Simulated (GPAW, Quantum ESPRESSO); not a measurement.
# TiS2 (P-3m1): the S K absorption edge, part 3 of 4

Do two independent programs agree on the S K edge of TiS2 (P-3m1)? The same cell and functional are run with XSpectra and with GPAW.

Quantum ESPRESSO 7.5 and GPAW 26.7.0; core-hole supercells, plane-wave PAW LDA.

So far. Step 8 (Spectrum with XCH, S atom 2 (Quantum ESPRESSO)): The total-energy difference is 2473.22 eV. One term is added: -16.82 eV, since the hole is spin-paired here and a spin-polarised one costs that much less in the free atom (computed apart). The photon energy is then 2456.39 eV. The functional leaves an error in such absolute values: in the free atom LDA prices this hole 9.1 eV below PBE (computed apart), and PBE is itself good to a few eV.

The database entry behind the starting cell is an old determination (1949), so it need not match the best structure at ambient conditions.

## (9) Another broadening

Level of this step: X-ray absorption near-edge structure, plane-wave PAW LDA, one-electron final states by a Lanczos continued fraction (Quantum ESPRESSO).

The final state's lifetime shortens with energy, so measured features broaden above the edge; the saved Lanczos coefficients are redrawn with a width that grows.

File xspectra_plot.in:

```
&input_xspectra
   calculation='xanes_dipole', edge='K'
   prefix='x', outdir='tmp', xiabs=2, xe0=7.9204
   xonly_plot=.true., x_save_file='xanes.sav'
   xniter=3000, xcheck_conv=20, xerror=0.005
   xcoordcrys=.false., xepsilon(1)=1, xepsilon(2)=0, xepsilon(3)=0
/
&plot
   xnepoint=413, xemin=-10, xemax=45, terminator=.true., cut_occ_states=.true.
   gamma_mode='variable', gamma_energy(1)=4, gamma_energy(2)=25, gamma_value(1)=0.3, gamma_value(2)=2.5
/
&pseudos
   filecore='../S.wfc'
/
&cut_occ
   cut_desmooth=0.1, cut_stepl=0.05, cut_stepu=0.05, cut_ierror=1e-5
/
6 6 6 0 0 0
```

Command:

```
> OMP_NUM_THREADS=1 xspectra.x -in xspectra_plot.in > xspectra_plot.out
```

Numbers of over 12 decimals in the logs are rounded to 6 here.

The program printed:

```text
     [... banner and references ...]
Reading input_file
     -------------------------------------------------------------------------

     calculation: xanes_dipole

     xonly_plot: TRUE
        => only the spectrum plot

     main plot parameters:
        cut_occ_states: TRUE
        gamma_mode:  variable
        -> first, constant up to point ( 4.00, 0.30) [eV]
        -> then, linear up to point (25.00, 2.50) [eV]
        -> finally, constant up to xemax
        xemin [eV]: -10.00
        xemax [eV]:  45.00
        xnepoint:  413
[...]
xemin [eV]: -10.00
        xemax [eV]:  45.00
        xnepoint:  413
        energy-dependent broadening parameter:
         -> first, constant up to point ( 4.00, 0.30) [eV]
         -> then, linear up to point (25.00, 2.50) [eV]
         -> finally, constant up to xemax
        Core level energy [eV]:  -2472.
         (from electron binding energy of neutral atoms in X-ray data booklet)

     Cross-section successfully written in xanes.dat

     -------------------------------------------------------------------------
                                END JOB XSpectra
     -------------------------------------------------------------------------
[key lines of the parts left out:]
Fermi level [eV]:   8.2819
```

Run time: 6.3 s. Hardware: 1 MPI rank of Arm Neoverse V2, shared host; peak memory 0.05 GiB.

With a Lorentzian half width 0.3 eV up to 4 eV, rising linearly to 2.5 eV at 25 eV, the maxima are 1.1 eV (1.24), 2.8 eV (2.06), 9.6 eV (1.45) and 20.3 eV (1.08).

## (10) Ground state of the crystal (GPAW)

The second program starts from its own ground state, on the same cell and functional.

File scf.py:

```python
import numpy as np
from ase import Atoms
from ase.parallel import parprint, paropen
from gpaw import GPAW, PW, FermiDirac, Mixer, MixerDif, setup_paths
from gpaw.test import gen
setup_paths.insert(0, '.')
gen('S', name='nch1s', xcname='LDA', corehole=(1, 0, 0), write_xml=True)
from gpaw.mpi import world
world.barrier()

atoms = Atoms('TiS2',
    cell=[[3.412, 0, 0],
     [-1.706, 2.95487868, 0],
     [0, 0, 5.695]],
    scaled_positions=[[0, 0, 0],
     [0.66666667, 0.33333333, 0.75],
     [0.33333333, 0.66666667, 0.25]],
    pbc=True)
atoms.calc = calc = GPAW(legacy_gpaw=True, mode=PW(500, force_complex_dtype=True), xc='LDA', setups={1: 'nch1s'},
    kpts={'size': (8, 8, 5), 'gamma': True}, occupations=FermiDirac(0.05),
    charge=0, mixer=Mixer(0.1, 5, 50), maxiter=150,
    convergence={'density': 0.0001, 'eigenstates': 1e-6}, txt='scf.txt')
energy = atoms.get_potential_energy() + calc.get_reference_energy()
ef = calc.get_fermi_level()
out = dict(energy=energy, fermi=ef, forces=atoms.get_forces().tolist())
parprint(f'all-electron energy {energy:.4f} eV, Fermi level {ef:.4f} eV')
ev = np.array([[calc.get_eigenvalues(k, s) for k in range(len(calc.get_ibz_k_points()))] for s in range(calc.get_number_of_spins())])
out['homo'], out['lumo'], out['counts'] = ev[ev < ef].max(), ev[ev > ef].min(), sorted(set((ev < ef).sum((0, 2)).tolist()))
out['filled'] = (ev[:, 0] < ef).sum(1).tolist()
import json
with paropen('out.json', 'w') as f:
    json.dump(out, f)
```

Command:

```
> OMP_NUM_THREADS=1 mpirun -n 4 gpaw python scf.py
```

The program printed:

```text
Input parameters:
  convergence: {density: 0.0001,
                eigenstates: 1e-06}
  kpts: {gamma: True,
         size: (8, 8, 5)}
  maxiter: 150
  mixer: {backend: pulay,
          beta: 0.1,
          method: separate,
          nmaxold: 5,
          weight: 50}
  mode: {ecut: 500.0,
         force_complex_dtype: True,
         name: pw}
  occupations: {fixmagmom: False,
                name: fermi-dirac,
[...]
--------------------------------
3s(2) :    -0.634959     1.191395
*s    :     0.365041
3p(4) :    -0.261139     0.997058
*p    :     0.738861
*d    :     0.000000
--------------------------------

Diagonalizing with gridspacing h=0.050

state   all-electron     PAW
-------------------------------
3s:      -0.634959    -0.635587
3p:      -0.261139    -0.261554
*d:                    0.043150
*f:                    0.074695
-------------------------------
all-electron energy -44843.9412 eV, Fermi level 5.5994 eV
[key lines of the parts left out:]
Converged after 13 iterations.
Dipole moment: (0.000000, -0.000000, 0.000000) |e|*Ang
Free energy:    -20.827744
Fermi level: 5.59940
```

The mesh shows no gap, so the system is treated as a metal and the core electron is put at the Fermi level (neutral cell).

## (11) Spectrum without a core hole, S atom 2 (GPAW)

This cheap baseline ignores the attraction of the hole: it shows the absorber's empty states as they are in the ground state. The data set with a hole of occupation 0 only carries the core orbital.

File xas.py:

```python
import numpy as np
from ase import Atoms
from ase.parallel import parprint, paropen
from gpaw import GPAW, PW, FermiDirac, Mixer, MixerDif, setup_paths
from gpaw.test import gen
setup_paths.insert(0, '.')
gen('S', name='nch1s', xcname='LDA', corehole=(1, 0, 0), write_xml=True)
from gpaw.mpi import world
world.barrier()

atoms = Atoms('TiS2',
    cell=[[3.412, 0, 0],
     [-1.706, 2.95487868, 0],
     [0, 0, 5.695]],
    scaled_positions=[[0, 0, 0],
     [0.66666667, 0.33333333, 0.75],
     [0.33333333, 0.66666667, 0.25]],
    pbc=True)
atoms.calc = calc = GPAW(legacy_gpaw=True, mode=PW(500, force_complex_dtype=True), xc='LDA', setups={1: 'nch1s'},
    kpts={'size': (11, 11, 6), 'gamma': True}, occupations=FermiDirac(0.1),
    charge=0, mixer=Mixer(0.1, 5, 50), maxiter=150,
    convergence={'density': 0.0001, 'eigenstates': 1e-6}, txt='scf.txt')
energy = atoms.get_potential_energy() + calc.get_reference_energy()
ef = calc.get_fermi_level()
out = dict(energy=energy, fermi=ef, forces=atoms.get_forces().tolist())
parprint(f'all-electron energy {energy:.4f} eV, Fermi level {ef:.4f} eV')
ev = np.array([[calc.get_eigenvalues(k, s) for k in range(len(calc.get_ibz_k_points()))] for s in range(calc.get_number_of_spins())])
out['homo'], out['lumo'], out['counts'] = ev[ev < ef].max(), ev[ev > ef].min(), sorted(set((ev < ef).sum((0, 2)).tolist()))
out['filled'] = (ev[:, 0] < ef).sum(1).tolist()

from ase.units import Ha
from gpaw.xas import dipole_matrix_elements
nb = int(calc.get_number_of_electrons() / 2) + 42
top = nb
nscf = calc.fixed_density(kpts={'size': (8, 8, 5), 'gamma': True},
    convergence={'eigenstates': 1.0}, txt='nscf.txt')
nscf.diagonalize_full_hamiltonian(nbands=nb)
cell = atoms.cell.array
ops = [cell.T @ U.T @ np.linalg.inv(cell.T) for U in nscf.wfs.kd.symmetry.op_scc]
E = np.arange(-25, 34, 0.1)
fwhm = np.interp(E, [4, 25], [0.9, 3.5])
Y, X, zero, highest = 0, 0, 1e9, 1e9
for spin in range(nscf.get_number_of_spins()):
    wfs = nscf.wfs
    A = dipole_matrix_elements(wfs.setups[1])
    eps = np.zeros((wfs.kd.nibzkpts, nb))
    d = np.zeros((3, A.shape[1], wfs.kd.nibzkpts, nb), complex)
    for kpt in wfs.kpt_u:
        if kpt.s == spin and 1 in kpt.P_ani:
            eps[kpt.k] = kpt.eps_n * Ha
            d[:, :, kpt.k] = (kpt.weight * wfs.nspins / 2) ** 0.5 * np.inner(A, kpt.P_ani[1])
    world.sum(eps)
    world.sum(d)
    T = np.einsum('amkn,bmkn->abkn', d, d.conj()).real
    T = sum(np.einsum('ai,ijkn,bj->abkn', R, T, R) for R in ops) / len(ops)
    empty = eps > ef
    zero, highest = min(zero, eps[empty].min()), min(highest, eps[:, top - 1].min())
    lines = [(eps, T, empty)] if spin == 0 else lines + [(eps, T, empty)]
for eps, T, empty in lines:
    f = np.einsum('aakn->akn', T).reshape(3, -1)
    x = eps.ravel() - zero
    w = np.interp(x, E, fwhm) / 2.35482
    g = np.exp(-0.5 * ((E[:, None] - x) / w) ** 2) / (w * (2 * np.pi) ** 0.5)
    Y = Y + (f * empty.ravel()) @ g.T
    X = X + (f * ~empty.ravel()) @ g.T
out.update(E=E.round(2).tolist(), xas=Y.tolist(), xes=X.tolist(), zero=zero, valid=highest - zero, nk=len(eps), nb=nb)
for i in range(0, len(E), 10):
    parprint(f'{E[i]:7.2f}', *(f'{v:10.3e}' for v in Y[:, i]))
import json
with paropen('out.json', 'w') as f:
    json.dump(out, f)
```

Command:

```
> OMP_NUM_THREADS=1 mpirun -n 4 gpaw python xas.py
```

The program printed:

```text
Input parameters:
  convergence: {density: 0.0001,
                eigenstates: 1e-06}
  kpts: {gamma: True,
         size: (11, 11, 6)}
  maxiter: 150
  mixer: {backend: pulay,
          beta: 0.1,
          method: separate,
          nmaxold: 5,
          weight: 50}
  mode: {ecut: 500.0,
         force_complex_dtype: True,
         name: pw}
  occupations: {fixmagmom: False,
                name: fermi-dirac,
[...]
*p    :     0.738861
*d    :     0.000000
--------------------------------

Diagonalizing with gridspacing h=0.050

state   all-electron     PAW
-------------------------------
3s:      -0.634959    -0.635587
3p:      -0.261139    -0.261554
*d:                    0.043150
*f:                    0.074695
-------------------------------
all-electron energy -44843.9535 eV, Fermi level 5.5491 eV
[...]
32.00  2.342e-06  2.032e-06  2.419e-06
  33.00  2.342e-06  2.147e-06  2.726e-06
[key lines of the parts left out:]
Converged after 14 iterations.
Dipole moment: (0.000000, -0.000000, 0.000000) |e|*Ang
Free energy:    -20.846359
Fermi level: 5.54914
```

The S K spectrum, S atom 2, no core hole (energy from the lowest empty level; intensity scaled to a mean of 1 over the first 20 eV; polarised curves are means over the symmetry-equivalent atoms):

```csv
E (eV),isotropic,ε ⊥ c,ε ∥ c
-2.0,0.00,0.00,0.00
-0.5,0.13,0.09,0.22
1.0,1.27,1.30,1.21
2.5,0.66,0.74,0.52
4.0,1.69,1.49,2.08
5.5,0.03,0.02,0.06
7.0,0.47,0.43,0.57
8.5,1.06,1.04,1.09
10.0,1.43,1.44,1.42
11.5,1.52,1.55,1.46
13.0,1.08,1.11,1.04
14.5,0.81,0.87,0.70
16.0,0.72,0.72,0.73
17.5,0.88,0.88,0.89
19.0,0.94,0.89,1.02
20.5,1.05,1.03,1.10
22.0,1.14,1.17,1.07
23.5,0.98,1.01,0.92
25.0,0.76,0.76,0.78
26.5,0.73,0.74,0.70
28.0,0.73,0.76,0.68
29.5,0.70,0.71,0.67
31.0,0.70,0.70,0.71
```

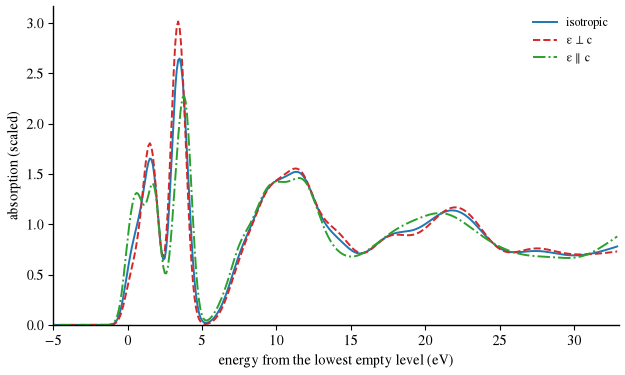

The S K edge, S atom 2, no core hole: main maxima at 1.5, 3.5 and 11.3 eV.

Main maxima below 24 eV (height): 1.5 eV (1.65), 3.5 eV (2.65), 11.3 eV (1.52) and 21.8 eV (1.14). 

The same matrix elements for filled bands give the S K emission of S atom 2 (ground-state approximation; energy from the lowest empty level, largest value 1):

```csv
E (eV),emission
-24.0,0.00
-22.5,0.00
-21.0,0.00
-19.5,0.00
-18.0,0.00
-16.5,0.00
-15.0,0.00
-13.5,0.00
-12.0,0.01
-10.5,0.00
-9.0,0.00
-7.5,0.00
-6.0,0.01
-4.5,0.49
-3.0,0.80
-1.5,0.73
0.0,0.06
1.5,0.00
3.0,0.00
```

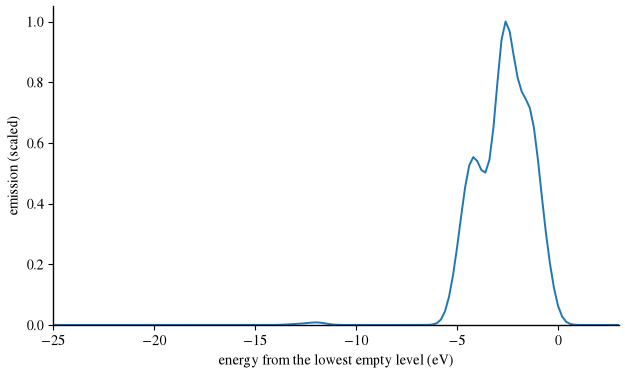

X-ray emission from the filled bands.

Emission maxima: -2.6 eV (1.00).

## (12) Reference energy of the supercell (GPAW)

Total energies of two programs can't be mixed, so the cell and mesh of GPAW's hole run get a reference energy of their own.

Changes to scf.py since step 10:

```diff
@@ -10,12 +10,18 @@
 
-atoms = Atoms('TiS2',
-    cell=[[3.412, 0, 0],
-     [-1.706, 2.95487868, 0],
-     [0, 0, 5.695]],
+atoms = Atoms('Ti3S6',
+    cell=[[0, -5.90975736, 0],
+     [5.118, -2.95487868, 0],
+     [-1.706, 2.95487868, 5.695]],
     scaled_positions=[[0, 0, 0],
-     [0.66666667, 0.33333333, 0.75],
-     [0.33333333, 0.66666667, 0.25]],
+     [0.33333333, 0.33333333, 0],
+     [0.66666667, 0.66666667, 0],
+     [0.91666667, 0.58333333, 0.75],
+     [0.25, 0.91666667, 0.75],
+     [0.58333333, 0.25, 0.75],
+     [0.75, 0.08333333, 0.25],
+     [0.08333333, 0.41666667, 0.25],
+     [0.41666667, 0.75, 0.25]],
     pbc=True)
-atoms.calc = calc = GPAW(legacy_gpaw=True, mode=PW(500, force_complex_dtype=True), xc='LDA', setups={1: 'nch1s'},
-    kpts={'size': (8, 8, 5), 'gamma': True}, occupations=FermiDirac(0.05),
+atoms.calc = calc = GPAW(legacy_gpaw=True, mode=PW(500, force_complex_dtype=True), xc='LDA', setups={3: 'nch1s'},
+    kpts={'size': (4, 4, 4), 'gamma': True}, occupations=FermiDirac(0.1),
     charge=0, mixer=Mixer(0.1, 5, 50), maxiter=150,
```

Command:

```
> OMP_NUM_THREADS=1 mpirun -n 4 gpaw python scf.py
```

The program printed:

```text
Input parameters:
  convergence: {density: 0.0001,
                eigenstates: 1e-06}
  kpts: {gamma: True,
         size: (4, 4, 4)}
  maxiter: 150
  mixer: {backend: pulay,
          beta: 0.1,
          method: separate,
          nmaxold: 5,
          weight: 50}
  mode: {ecut: 500.0,
         force_complex_dtype: True,
         name: pw}
  occupations: {fixmagmom: False,
                name: fermi-dirac,
[...]
3s(2) :    -0.634959     1.191395
*s    :     0.365041
3p(4) :    -0.261139     0.997058
*p    :     0.738861
*d    :     0.000000
--------------------------------

Diagonalizing with gridspacing h=0.050

state   all-electron     PAW
-------------------------------
3s:      -0.634959    -0.635587
3p:      -0.261139    -0.261554
*d:                    0.043150
*f:                    0.074695
-------------------------------
all-electron energy -134531.8027 eV, Fermi level 5.5916 eV
[key lines of the parts left out:]
Converged after 18 iterations.
Dipole moment: (-0.000000, 0.000000, 0.000000) |e|*Ang
Free energy:    -62.487661
Fermi level: 5.59157
```

Reference energy: -134531.803 eV with the cores included.

[end of part 3 of 4]

[Banner, clock and machine lines of the logs are left out without a mark of their own.]

[Logs are printed without paths, hosts, clocks, repeated set-up lines and the standing remarks that a program may print on its own settings, such as how far it seeks lower states.]

[Hosts, paths, dates, database ids (printed as entryN), source tags and the programs' standing remarks are cut or masked in the printed files.]

[Lists of maxima count a maximum above −3 eV only where it reaches 4 % of the highest in the window and stands out from its surroundings by 2 % of it (1.5 % where it reaches 55 %); shoulders and weaker maxima are passed over, and of the rest the first, up to two pre-edge ones and the few strongest are named.]
